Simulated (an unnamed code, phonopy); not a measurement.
# ScF3: energy less the reference against volume, fitted and tested on a withheld row

System: ScF3, 1 Sc and 3 F in the cell, space group Pm-3m. From the study “ScF3 (Pm-3m): a volume series of phonon spectra”.

Method: DFT LDA, scalar-relativistic, plane waves, PAW (unnamed code). Settings shared by all rows: cutoff 420 eV. Imaginary modes appear at V/V0 = 0.97, 0.985 and 1, so too few stable volumes remain for a free-energy fit.

The table, with one value held back:

| volume (Å³/atom) | energy less the reference (meV/atom) |
| --- | --- |
| 15.207 | 4.90 |
| 15.442 | 1.23 |
| 15.677 | 0.00 |
| 15.912 | 1.06 |
| 16.147 | ? |
| 16.461 | 11.88 |

**Question.** Choose a law, fit it, and give the withheld energy less the reference (volume = 16.147 Å³/atom).

**Law.** Energy against volume follows the Birch–Murnaghan form, which is a polynomial in the Eulerian strain: second order (which fixes B′ at 4), a parabola in t = (V/15.912)^(−2/3) − 1. In symbols, E = c0 + c1 t + c2 t², with energy less the reference in meV/atom.

**Fit.** Least squares on 5 rows gives c0 = 1.0997, c1 = -226.075 and c2 = 11432.9.

| volume (Å³/atom) | t | computed | fit | computed − fit |
| --- | --- | --- | --- | --- |
| 15.207 | 0.030673 | 4.90 | 4.922 | -0.022 |
| 15.442 | 0.020189 | 1.23 | 1.196 | 0.034 |
| 15.677 | 0.0099686 | 0.00 | -0.018 | 0.018 |
| 15.912 | 0 | 1.06 | 1.100 | -0.040 |
| 16.461 | -0.02236 | 11.88 | 11.871 | 0.009 |

The slope vanishes at t = 0.009887, so the minimum lies at V = 15.912 × (1 + t)^(−3/2) = 15.68 Å³/atom. There B = V d²E/dV² = (4/9)(1 + t)² (d²E/dt²) / V = 106 GPa.

**Prediction.** At volume = 16.147 Å³/atom, t = -0.0097262, so the law predicts 4.380 meV/atom. The computed value is 4.45 meV/atom, 0.070 above the prediction. The row lies between fitted rows, so this is an interpolation. The miss is 2.6 times the rms residual of the fit, 0.027.

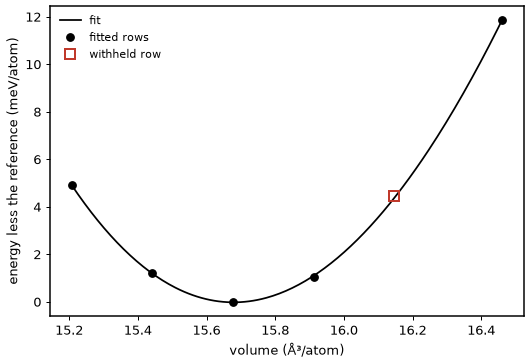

The rows, the fitted law and the withheld row.

Wall times in the study that this comes from, which may hold more runs than are used here (unnamed code, LDA, ScF3, 4 atoms, cutoff 420 eV), all on 4 threads of Intel Xeon Platinum 8559C (Emerald Rapids), shared host:

| run | k-mesh | q-mesh | runs | wall time |
| --- | --- | --- | --- | --- |
| SCF | 4×4×4 | – | 1 | 0.41 s |
| cell relaxation | 6×6×6 | – | 2 | 1 to 2.1 s each |
| DFPT phonons | 6×6×6 | 2×2×2 | 6 | 24 to 28 s each |
| SCF | 6×6×6 | – | 5 | 0.39 to 0.47 s each |

[Hosts, paths, dates, database ids (printed as entryN), source tags and the programs' standing remarks are cut or masked in the printed files.]

[A step with changed settings may run another functional than the one named; its input shows which.]
